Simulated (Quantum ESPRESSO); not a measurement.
# SrO (Fm-3m): converging a phonon run, part 4 of 7

Which settings are enough for the phonons of SrO (Fm-3m)?

Quantum ESPRESSO 7.5; DFT LDA, scalar-relativistic, plane waves, GBRV ultrasoft pseudopotentials.

So far. Step 16 (The series together: ecutwfc): The modes lie up to 24.8 cm⁻¹ from the reference run of the series, and 0.28 cm⁻¹ in the run next to it. The relaxed cell has a = 5.066 Å (conventional setting).

The database entry behind the starting cell differs from later determinations by our own check (about 0.5 % short), so it need not match the best structure at ambient conditions.

**23. Ground state, k mesh 6×6×6**

scf.in reads:

```
&control
   calculation = 'scf'
   prefix = 'x'
   outdir = './tmp'
   pseudo_dir = './pseudo'
   tprnfor = .true.
   tstress = .true.
/
&system
   ibrav = 2
   celldm(1) = 9.57258288
   nat = 2
   ntyp = 2
   ecutwfc = 45.0
   ecutrho = 270.0
   occupations = 'fixed'
   nbnd = 10
/
&electrons
   conv_thr = 1.0d-12
   mixing_beta = 0.7
   electron_maxstep = 100
/
ATOMIC_SPECIES
 Sr     87.6200  Sr.upf
 O      15.9990  O.upf
ATOMIC_POSITIONS crystal
 Sr     0.500000000   0.500000000   0.500000000
 O      0.000000000   0.000000000   0.000000000
K_POINTS automatic
 6 6 6 0 0 0
```

The run is started by

```bash
> OMP_NUM_THREADS=1 mpirun -n 4 pw.x -nk 4 -in scf.in > scf.out
```

The program printed:

```text
[banners, grids, parts of the stress and lines that vanish by symmetry left out]
[banner, memory and clock lines left out]
Program PWSCF v.7.5

[...]
kinetic-energy cutoff     =      45.0000  Ry
     charge density cutoff     =     270.0000  Ry
     scf convergence threshold =      1.0E-12
[...]
Exchange-correlation= SLA  PZ   NOGX NOGC
                           (   1   1   0   0   0   0   0)
[...]
48 Sym. Ops., with inversion, found
[...]
number of k points=    16
[...]
End of self-consistent calculation
[...]
highest occupied, lowest unoccupied level (ev):     8.1428   11.2713
!    total energy              =    -102.77509070 Ry
[...]
convergence has been achieved in  27 iterations
[...]
atom    1 type  1   force =     0.00000000    0.00000000    0.00000000
     atom    2 type  2   force =     0.00000000    0.00000000    0.00000000
     Total force =     0.000000     Total SCF correction =     0.000000
[...]
total   stress  (Ry/bohr**3)                   (kbar)     P=        0.20
[...]
XML data file, charge density, pseudopotentials, collected wavefunctions
```

It took 3.5 s on 4 MPI ranks of Arm Neoverse V2, shared host.

**24. Response at one wavevector, k mesh 6×6×6**

It starts from a fresh copy of the ground state of step 23.

ph.in reads:

```
phonons
&inputph
   prefix = 'x'
   outdir = './tmp'
   fildyn = 's.dyn'
   tr2_ph = 1.0d-18
/
-1.000000000428 0.000000000000 0.000000000000
```

The run is started by

```bash
> OMP_NUM_THREADS=1 mpirun -n 4 ph.x -nk 4 -in ph.in > ph.out
```

The program printed:

```text
[banners, grids, parts of the stress and lines that vanish by symmetry left out]
[banner, memory and clock lines left out]
Program PHONON v.7.5

[...]
Exchange-correlation= PZ
                           (   1   1   0   0   0   0   0)
[...]
kinetic-energy cutoff     =      45.0000  Ry
     charge density cutoff     =     270.0000  Ry
     Exchange-correlation= PZ
                           (   1   1   0   0   0   0   0)
[...]
48 Sym. Ops., with inversion, found
[...]
number of k points=    60
[...]
End of band structure calculation
[...]
highest occupied, lowest unoccupied level (ev):     8.1428   11.2713
[...]
kinetic-energy cut-off    =      45.0000  Ry
     charge density cut-off    =     270.0000  Ry
     convergence threshold     =      1.0E-18
[...]
Exchange-correlation= PZ
                           (   1   1   0   0   0   0   0)
[...]
End of self-consistent calculation
     Convergence has been achieved
     Representation #   2 mode #   2
[...]
End of self-consistent calculation
     Convergence has been achieved
     Representation #   3 modes #   3   4
[...]
End of self-consistent calculation
     Convergence has been achieved
     Representation #   4 modes #   5   6
[...]
End of self-consistent calculation
     Convergence has been achieved
[...]
q = (   -1.000000000   0.000000000   0.000000000 )
[...]
freq (    1) =       3.775919 [THz] =     125.951111 [cm-1]
     freq (    2) =       3.775919 [THz] =     125.951111 [cm-1]
     freq (    3) =       5.940584 [THz] =     198.156542 [cm-1]
     freq (    4) =       7.315597 [THz] =     244.022035 [cm-1]
     freq (    5) =       7.315597 [THz] =     244.022035 [cm-1]
     freq (    6) =       9.348408 [THz] =     311.829341 [cm-1]
[...]
Mode symmetry, D_4h(4/mmm) point group:
     freq (   1-   2) =        126.0  [cm-1]   --> E_u  X_5' M_5'
     freq (   3-   3) =        198.2  [cm-1]   --> A_2u X_4' M_4'
     freq (   4-   5) =        244.0  [cm-1]   --> E_u  X_5' M_5'
     freq (   6-   6) =        311.8  [cm-1]   --> A_2u X_4' M_4'
```

Wall time 26 s (4 MPI ranks); 1.7 min of CPU time.

**25. Response at one wavevector, k mesh 8×8×8**

It starts from a fresh copy of the ground state of step 4.

ph.in is that of step 24.

The program printed:

```text
[banners, grids, parts of the stress and lines that vanish by symmetry left out]
[banner, memory and clock lines left out]
Program PHONON v.7.5

[...]
Exchange-correlation= PZ
                           (   1   1   0   0   0   0   0)
[...]
kinetic-energy cutoff     =      45.0000  Ry
     charge density cutoff     =     270.0000  Ry
     Exchange-correlation= PZ
                           (   1   1   0   0   0   0   0)
[...]
48 Sym. Ops., with inversion, found
[...]
number of k points=   118
[...]
End of band structure calculation
[...]
highest occupied, lowest unoccupied level (ev):     8.1424   11.2713
[...]
kinetic-energy cut-off    =      45.0000  Ry
     charge density cut-off    =     270.0000  Ry
     convergence threshold     =      1.0E-18
[...]
Exchange-correlation= PZ
                           (   1   1   0   0   0   0   0)
[...]
End of self-consistent calculation
     Convergence has been achieved
     Representation #   2 mode #   2
[...]
End of self-consistent calculation
     Convergence has been achieved
     Representation #   3 modes #   3   4
[...]
End of self-consistent calculation
     Convergence has been achieved
     Representation #   4 modes #   5   6
[...]
End of self-consistent calculation
     Convergence has been achieved
[...]
q = (   -1.000000000   0.000000000   0.000000000 )
[...]
freq (    1) =       3.777489 [THz] =     126.003465 [cm-1]
     freq (    2) =       3.777489 [THz] =     126.003465 [cm-1]
     freq (    3) =       5.941103 [THz] =     198.173861 [cm-1]
     freq (    4) =       7.323754 [THz] =     244.294136 [cm-1]
     freq (    5) =       7.323754 [THz] =     244.294136 [cm-1]
     freq (    6) =       9.351569 [THz] =     311.934774 [cm-1]
[...]
Mode symmetry, D_4h(4/mmm) point group:
     freq (   1-   2) =        126.0  [cm-1]   --> E_u  X_5' M_5'
     freq (   3-   3) =        198.2  [cm-1]   --> A_2u X_4' M_4'
     freq (   4-   5) =        244.3  [cm-1]   --> E_u  X_5' M_5'
     freq (   6-   6) =        311.9  [cm-1]   --> A_2u X_4' M_4'
```

The job ended after 41 s (4 MPI ranks).

The highest mode lies at 311.9 cm⁻¹, +0.1 from the run before, and the lowest at 126.0 cm⁻¹.

**26. Ground state, k mesh 12×12×12**

scf.in: that of step 23 with these lines changed.

```diff
@@ -30,2 +30,2 @@
 K_POINTS automatic
- 6 6 6 0 0 0
+ 12 12 12 0 0 0
```

The run is started by

```bash
> OMP_NUM_THREADS=1 mpirun -n 4 pw.x -nk 4 -in scf.in > scf.out
```

The program printed:

```text
[banners, grids, parts of the stress and lines that vanish by symmetry left out]
[banner, memory and clock lines left out]
Program PWSCF v.7.5

[...]
kinetic-energy cutoff     =      45.0000  Ry
     charge density cutoff     =     270.0000  Ry
     scf convergence threshold =      1.0E-12
[...]
Exchange-correlation= SLA  PZ   NOGX NOGC
                           (   1   1   0   0   0   0   0)
[...]
48 Sym. Ops., with inversion, found
[...]
number of k points=    72
[...]
End of self-consistent calculation
[...]
highest occupied, lowest unoccupied level (ev):     8.1424   11.2713
!    total energy              =    -102.77510140 Ry
[...]
convergence has been achieved in  23 iterations
[...]
atom    1 type  1   force =     0.00000000    0.00000000    0.00000000
     atom    2 type  2   force =    -0.00000000   -0.00000000    0.00000000
     Total force =     0.000000     Total SCF correction =     0.000000
[...]
total   stress  (Ry/bohr**3)                   (kbar)     P=        0.19
[...]
XML data file, charge density, pseudopotentials, collected wavefunctions
```

Run time: 7.8 s. Hardware: 4 MPI ranks.

**27. Response at one wavevector, k mesh 12×12×12**

It starts from a fresh copy of the ground state of step 26.

ph.in is that of step 25.

The run is started by

```bash
> OMP_NUM_THREADS=1 mpirun -n 4 ph.x -nk 4 -in ph.in > ph.out
```

The program printed:

```text
[banners, grids, parts of the stress and lines that vanish by symmetry left out]
[banner, memory and clock lines left out]
Program PHONON v.7.5

[...]
Exchange-correlation= PZ
                           (   1   1   0   0   0   0   0)
[...]
kinetic-energy cutoff     =      45.0000  Ry
     charge density cutoff     =     270.0000  Ry
     Exchange-correlation= PZ
                           (   1   1   0   0   0   0   0)
[...]
48 Sym. Ops., with inversion, found
[...]
number of k points=   326
[...]
End of band structure calculation
[...]
highest occupied, lowest unoccupied level (ev):     8.1424   11.2713
[...]
kinetic-energy cut-off    =      45.0000  Ry
     charge density cut-off    =     270.0000  Ry
     convergence threshold     =      1.0E-18
[...]
Exchange-correlation= PZ
                           (   1   1   0   0   0   0   0)
[...]
End of self-consistent calculation
     Convergence has been achieved
     Representation #   2 mode #   2
[...]
End of self-consistent calculation
     Convergence has been achieved
     Representation #   3 modes #   3   4
[...]
End of self-consistent calculation
     Convergence has been achieved
     Representation #   4 modes #   5   6
[...]
End of self-consistent calculation
     Convergence has been achieved
[...]
q = (   -1.000000000   0.000000000   0.000000000 )
[...]
freq (    1) =       3.777500 [THz] =     126.003825 [cm-1]
     freq (    2) =       3.777500 [THz] =     126.003825 [cm-1]
     freq (    3) =       5.941098 [THz] =     198.173703 [cm-1]
     freq (    4) =       7.323907 [THz] =     244.299253 [cm-1]
     freq (    5) =       7.323907 [THz] =     244.299253 [cm-1]
     freq (    6) =       9.351445 [THz] =     311.930643 [cm-1]
[...]
Mode symmetry, D_4h(4/mmm) point group:
     freq (   1-   2) =        126.0  [cm-1]   --> E_u  X_5' M_5'
     freq (   3-   3) =        198.2  [cm-1]   --> A_2u X_4' M_4'
     freq (   4-   5) =        244.3  [cm-1]   --> E_u  X_5' M_5'
     freq (   6-   6) =        311.9  [cm-1]   --> A_2u X_4' M_4'
```

The job ended after 1.7 min (4 MPI ranks; 6.9 min of CPU time).

The highest mode lies at 311.9 cm⁻¹, +0.0 from the run before, and the lowest at 126.0 cm⁻¹.

**28. The series together: k divisions**

No sum rule. Series, by row:

| k divisions (longest) | mode 1 (cm⁻¹) | mode 2 (cm⁻¹) | mode 3 (cm⁻¹) | mode 4 (cm⁻¹) | mode 5 (cm⁻¹) | mode 6 (cm⁻¹) | pressure (GPa) | CPU time (s) |
| --- | --- | --- | --- | --- | --- | --- | --- | --- |
| 2 | -174.5 | -174.5 | 96.43 | 96.43 | 177.9 | 207.5 | 0.43 | 32.8 |
| 3 | 129.8 | 129.8 | 201.9 | 227.2 | 227.2 | 311.3 | 0.21 | 53.1 |
| 4 | 125 | 125 | 197.8 | 239.6 | 239.6 | 310.3 | 0.05 | 71.1 |
| 6 | 126 | 126 | 198.2 | 244 | 244 | 311.8 | 0.02 | 115.5 |
| 8 | 126 | 126 | 198.2 | 244.3 | 244.3 | 311.9 | 0.02 | 183.1 |
| 12 | 126 | 126 | 198.2 | 244.3 | 244.3 | 311.9 | 0.02 | 446.2 |

Shifts of the modes along the series. Frequency less that of the tightest run against k divisions:

| k divisions | mode 1 (cm⁻¹) | mode 3 (cm⁻¹) | mode 4 (cm⁻¹) | mode 5 (cm⁻¹) | mode 6 (cm⁻¹) |
| --- | --- | --- | --- | --- | --- |
| 2.00 | -301 | -102 | -148 | -66.4 | -104 |
| 3.00 | 3.79 | 3.74 | -17.1 | -17.1 | -0.66 |
| 4.00 | -0.96 | -0.33 | -4.69 | -4.69 | -1.65 |
| 6.00 | -0.05 | -0.01 | -0.28 | -0.28 | -0.1 |
| 8.00 | 0 | 0 | -0.01 | -0.01 | 0 |
| 12.00 | 0 | 0 | 0 | 0 | 0 |

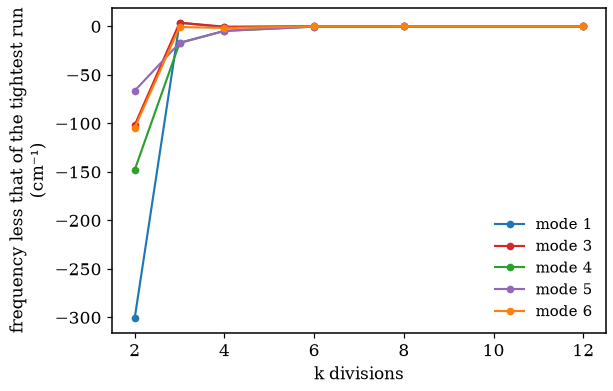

Frequency less that of the tightest run against k divisions.

The modes lie up to 300.5 cm⁻¹ from the reference run of the series, and 0.01 cm⁻¹ in the run next to it.

**29. Self-consistent run for the response, ecutrho 180 Ry**

scf.in: that of step 26 with these lines changed.

```diff
@@ -14,3 +14,2 @@
    ecutwfc = 45.0
-   ecutrho = 270.0
    occupations = 'fixed'
@@ -30,2 +29,2 @@
 K_POINTS automatic
- 12 12 12 0 0 0
+ 8 8 8 0 0 0
```

The run is started by

```bash
> OMP_NUM_THREADS=1 mpirun -n 4 pw.x -nk 4 -in scf.in > scf.out
```

The program printed:

```text
[banners, grids, parts of the stress and lines that vanish by symmetry left out]
[banner, memory and clock lines left out]
Program PWSCF v.7.5

[...]
kinetic-energy cutoff     =      45.0000  Ry
     charge density cutoff     =     180.0000  Ry
     scf convergence threshold =      1.0E-12
[...]
Exchange-correlation= SLA  PZ   NOGX NOGC
                           (   1   1   0   0   0   0   0)
[...]
48 Sym. Ops., with inversion, found
[...]
number of k points=    29
[...]
End of self-consistent calculation
[...]
highest occupied, lowest unoccupied level (ev):     8.1424   11.2713
!    total energy              =    -102.77509246 Ry
[...]
convergence has been achieved in  33 iterations
[...]
atom    1 type  1   force =    -0.00000000   -0.00000000    0.00000000
     atom    2 type  2   force =     0.00000000    0.00000000   -0.00000000
     Total force =     0.000000     Total SCF correction =     0.000000
[...]
total   stress  (Ry/bohr**3)                   (kbar)     P=        0.18
[...]
XML data file, charge density, pseudopotentials, collected wavefunctions
```

The job ended after 5 s (4 MPI ranks).

**30. Response at one wavevector, ecutrho 180 Ry**

The density cutoff sets the real-space grid. Four times the wave cutoff is exact for the density of norm-conserving files; finer grids help exchange and correlation, core corrections and augmentation charges.

It starts from a fresh copy of the ground state of step 29.

ph.in is that of step 27.

The run is started by

```bash
> OMP_NUM_THREADS=1 mpirun -n 4 ph.x -nk 4 -in ph.in > ph.out
```

The program printed:

```text
[banners, grids, parts of the stress and lines that vanish by symmetry left out]
[banner, memory and clock lines left out]
Program PHONON v.7.5

[...]
Exchange-correlation= PZ
                           (   1   1   0   0   0   0   0)
[...]
kinetic-energy cutoff     =      45.0000  Ry
     charge density cutoff     =     180.0000  Ry
     Exchange-correlation= PZ
                           (   1   1   0   0   0   0   0)
[...]
48 Sym. Ops., with inversion, found
[...]
number of k points=   118
[...]
End of band structure calculation
[...]
highest occupied, lowest unoccupied level (ev):     8.1424   11.2713
[...]
kinetic-energy cut-off    =      45.0000  Ry
     charge density cut-off    =     180.0000  Ry
     convergence threshold     =      1.0E-18
[...]
Exchange-correlation= PZ
                           (   1   1   0   0   0   0   0)
[...]
End of self-consistent calculation
     Convergence has been achieved
     Representation #   2 mode #   2
[...]
End of self-consistent calculation
     Convergence has been achieved
     Representation #   3 modes #   3   4
[...]
End of self-consistent calculation
     Convergence has been achieved
     Representation #   4 modes #   5   6
[...]
End of self-consistent calculation
     Convergence has been achieved
[...]
q = (   -1.000000000   0.000000000   0.000000000 )
[...]
freq (    1) =       3.777045 [THz] =     125.988675 [cm-1]
     freq (    2) =       3.777045 [THz] =     125.988675 [cm-1]
     freq (    3) =       5.942478 [THz] =     198.219714 [cm-1]
     freq (    4) =       7.309746 [THz] =     243.826872 [cm-1]
     freq (    5) =       7.309746 [THz] =     243.826872 [cm-1]
     freq (    6) =       9.342912 [THz] =     311.645984 [cm-1]
[...]
Mode symmetry, D_4h(4/mmm) point group:
     freq (   1-   2) =        126.0  [cm-1]   --> E_u  X_5' M_5'
     freq (   3-   3) =        198.2  [cm-1]   --> A_2u X_4' M_4'
     freq (   4-   5) =        243.8  [cm-1]   --> E_u  X_5' M_5'
     freq (   6-   6) =        311.6  [cm-1]   --> A_2u X_4' M_4'
```

Elapsed: 39 s, on 4 MPI ranks.

The highest mode lies at 311.6 cm⁻¹, and the lowest at 126.0 cm⁻¹.

**31. Self-consistent run for the response, ecutrho 270 Ry**

scf.in: that of step 29 with these lines changed.

```diff
@@ -14,2 +14,3 @@
    ecutwfc = 45.0
+   ecutrho = 270.0
    occupations = 'fixed'
```

The run is started by

```bash
> OMP_NUM_THREADS=1 mpirun -n 4 pw.x -nk 4 -in scf.in > scf.out
```

The program printed:

```text
[banners, grids, parts of the stress and lines that vanish by symmetry left out]
[banner, memory and clock lines left out]
Program PWSCF v.7.5

[...]
kinetic-energy cutoff     =      45.0000  Ry
     charge density cutoff     =     270.0000  Ry
     scf convergence threshold =      1.0E-12
[...]
Exchange-correlation= SLA  PZ   NOGX NOGC
                           (   1   1   0   0   0   0   0)
[...]
48 Sym. Ops., with inversion, found
[...]
number of k points=    29
[...]
End of self-consistent calculation
[...]
highest occupied, lowest unoccupied level (ev):     8.1424   11.2713
!    total energy              =    -102.77510117 Ry
[...]
convergence has been achieved in  25 iterations
[...]
atom    1 type  1   force =     0.00000000    0.00000000   -0.00000000
     atom    2 type  2   force =     0.00000000    0.00000000    0.00000000
     Total force =     0.000000     Total SCF correction =     0.000000
[...]
total   stress  (Ry/bohr**3)                   (kbar)     P=        0.19
[...]
XML data file, charge density, pseudopotentials, collected wavefunctions
```

Run time: 4.7 s. Hardware: 4 MPI ranks; 18 s of CPU time.

**32. Response at one wavevector, ecutrho 270 Ry**

It starts from a fresh copy of the ground state of step 31.

ph.in is that of step 30.

The run is started by

```bash
> OMP_NUM_THREADS=1 mpirun -n 4 ph.x -nk 4 -in ph.in > ph.out
```

The program printed:

```text
[banners, grids, parts of the stress and lines that vanish by symmetry left out]
[banner, memory and clock lines left out]
Program PHONON v.7.5

[...]
Exchange-correlation= PZ
                           (   1   1   0   0   0   0   0)
[...]
kinetic-energy cutoff     =      45.0000  Ry
     charge density cutoff     =     270.0000  Ry
     Exchange-correlation= PZ
                           (   1   1   0   0   0   0   0)
[...]
48 Sym. Ops., with inversion, found
[...]
number of k points=   118
[...]
End of band structure calculation
[...]
highest occupied, lowest unoccupied level (ev):     8.1424   11.2713
[...]
kinetic-energy cut-off    =      45.0000  Ry
     charge density cut-off    =     270.0000  Ry
     convergence threshold     =      1.0E-18
[...]
Exchange-correlation= PZ
                           (   1   1   0   0   0   0   0)
[...]
End of self-consistent calculation
     Convergence has been achieved
     Representation #   2 mode #   2
[...]
End of self-consistent calculation
     Convergence has been achieved
     Representation #   3 modes #   3   4
[...]
End of self-consistent calculation
     Convergence has been achieved
     Representation #   4 modes #   5   6
[...]
End of self-consistent calculation
     Convergence has been achieved
[...]
q = (   -1.000000000   0.000000000   0.000000000 )
[...]
freq (    1) =       3.777489 [THz] =     126.003465 [cm-1]
     freq (    2) =       3.777489 [THz] =     126.003465 [cm-1]
     freq (    3) =       5.941103 [THz] =     198.173861 [cm-1]
     freq (    4) =       7.323754 [THz] =     244.294136 [cm-1]
     freq (    5) =       7.323754 [THz] =     244.294136 [cm-1]
     freq (    6) =       9.351569 [THz] =     311.934774 [cm-1]
[...]
Mode symmetry, D_4h(4/mmm) point group:
     freq (   1-   2) =        126.0  [cm-1]   --> E_u  X_5' M_5'
     freq (   3-   3) =        198.2  [cm-1]   --> A_2u X_4' M_4'
     freq (   4-   5) =        244.3  [cm-1]   --> E_u  X_5' M_5'
     freq (   6-   6) =        311.9  [cm-1]   --> A_2u X_4' M_4'
```

Run time: 41 s. Hardware: 4 MPI ranks.

The highest mode lies at 311.9 cm⁻¹, +0.3 from the run before, and the lowest at 126.0 cm⁻¹.

**33. Ground state, ecutrho 360 Ry**

scf.in: that of step 31 with these lines changed.

```diff
@@ -14,3 +14,3 @@
    ecutwfc = 45.0
-   ecutrho = 270.0
+   ecutrho = 360.0
    occupations = 'fixed'
```

The run is started by

```bash
> OMP_NUM_THREADS=1 mpirun -n 4 pw.x -nk 4 -in scf.in > scf.out
```

The program printed:

```text
[banners, grids, parts of the stress and lines that vanish by symmetry left out]
[banner, memory and clock lines left out]
Program PWSCF v.7.5

[...]
kinetic-energy cutoff     =      45.0000  Ry
     charge density cutoff     =     360.0000  Ry
     scf convergence threshold =      1.0E-12
[...]
Exchange-correlation= SLA  PZ   NOGX NOGC
                           (   1   1   0   0   0   0   0)
[...]
48 Sym. Ops., with inversion, found
[...]
number of k points=    29
[...]
End of self-consistent calculation
[...]
highest occupied, lowest unoccupied level (ev):     8.1424   11.2713
!    total energy              =    -102.77509385 Ry
[...]
convergence has been achieved in  27 iterations
[...]
atom    1 type  1   force =     0.00000000    0.00000000    0.00000000
     atom    2 type  2   force =     0.00000000    0.00000000    0.00000000
     Total force =     0.000000     Total SCF correction =     0.000000
[...]
total   stress  (Ry/bohr**3)                   (kbar)     P=        0.18
[...]
XML data file, charge density, pseudopotentials, collected wavefunctions
```

Wall time 5.4 s (4 MPI ranks); 21 s of CPU time.

(Part 4 of 7 ends here.)

[Host names and launcher messages were left out of these logs when they were recorded.]

[Logs are printed without paths, hosts, clocks, repeated set-up lines and the standing remarks that a program may print on its own settings, such as how far it seeks lower states.]

[Hosts, paths, dates, database ids (printed as entryN), source tags and the programs' standing remarks are cut or masked in the printed files.]
